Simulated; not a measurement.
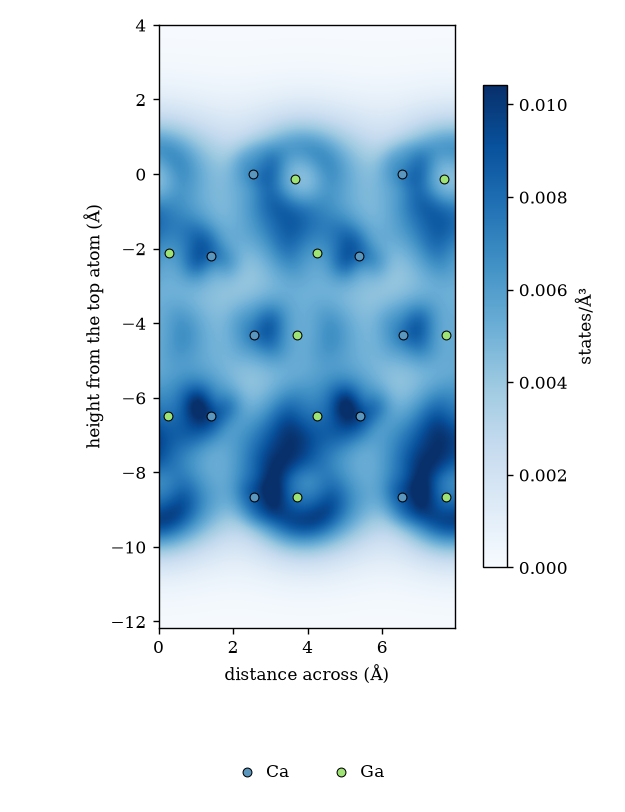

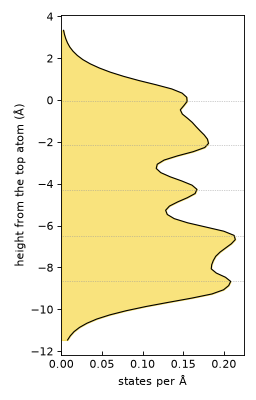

Density of all states between −0.25 and 0.00 eV (zero: the Fermi level) of CaGa(001) (Cmcm bulk, the cell from a database of computed structures, not from a measurement, 5 atomic planes (those closer than 0.6 Å count as one), 9 Å, CaGa-terminated): side view, averaged along the second cell vector, and the full density summed over planes, the part near the nuclei included (dotted lines mark the atomic planes).

The first picture shows the smooth PAW orbitals' density alone; the shares below count all of it.

Method: DFT PBE, scalar-relativistic, plane waves, PAW. Cutoff 420 eV, 15 × 11 k-points, Gaussian smearing 0.1 eV, dipole correction. The slab is a cut without reconstruction beyond its cell, at the source's lattice constants, with its lower half held fixed and the rest relaxed. No spin polarisation. On this mesh the free atoms still feel up to 0.09 eV/Å.

Input

```yaml
crystal:
  lattice:
    - [4.2495008, 0.0, 0.0]
    - [-2.1247504, 5.66631377, 0.0]
    - [0.0, 0.0, 28.6563848166]
  atoms:
    - { symbol: Ca, position: [0.64433862, 0.28867724, 0.3489623714] }
    - { symbol: Ga, position: [0.93500502, 0.87001004, 0.3489623714] }
    - { symbol: Ca, position: [0.35566138, 0.71132276, 0.4244811857] }
    - { symbol: Ga, position: [0.06499498, 0.12998996, 0.4244811857] }
    - { symbol: Ca, position: [0.6462382699, 0.2928430549, 0.5003170791] }
    - { symbol: Ga, position: [0.9344093042, 0.8691768262, 0.5010420537] }
    - { symbol: Ca, position: [0.3509554005, 0.701890125, 0.5747793408] }
    - { symbol: Ga, position: [0.0706692545, 0.1410116786, 0.5774971381] }
    - { symbol: Ca, position: [0.638303827, 0.2765572406, 0.651405831] }
    - { symbol: Ga, position: [0.9212672258, 0.8428164739, 0.6468642806] }
basis:
  ecutwfc: 420.0
  fft_grid_basis: typed
kpoints:
  mp_grid: { grid: [15, 11, 1] }
hamiltonian:
  xc: pbe
  pseudopotentials: { kind: paw }
scf:
  occupations: { method: gaussian, width: 0.1 }
output:
  forces: true
  eigenvalues: true
  band_densities:
    - { e_range: [-2.0, -1.0] }
    - { e_range: [-1.0, -0.5] }
    - { e_range: [-0.5, -0.25] }
    - { e_range: [-0.25, 0.0] }
    - { e_range: [0.0, 0.25] }
    - { e_range: [0.25, 0.5] }
    - { e_range: [0.5, 1.0] }
    - { e_range: [1.0, 1.5] }
  band_residual_tolerance: 1.0e-05
  write_potential: true
  elf: true
  write_density: true
  volumetric_format: npy
efield:
  axis: 3
  dipole_correction: true
  ramp_width: 0.04
checkpoint:
  read: start.run
  write: ck
  compress: false
  write_wavefunctions: false
  write_every: 100000
```

Run with:

```sh
dft run input.yaml --threads 1 --pin off --max-ram 2211MiB --backend cpu --events-out ev --progress --plain --runs-dir out
```

Run time of this step alone (it restarts from the relaxed density): 38 min on 1 thread of Arm Neoverse N1, with other jobs on the host, peak memory 2.1 GiB.

Q: How is this energy window spread over the atomic planes?

A: The window holds 1.9 states per cell. Shares by plane (space cut midway between planes), top to bottom: CaGa 19 %, CaGa 17 %, CaGa 17 %, CaGa 20 %, CaGa 26 %; the outer planes' shares include the vacuum, and density in a gap between layers is shared out between the planes on either side.
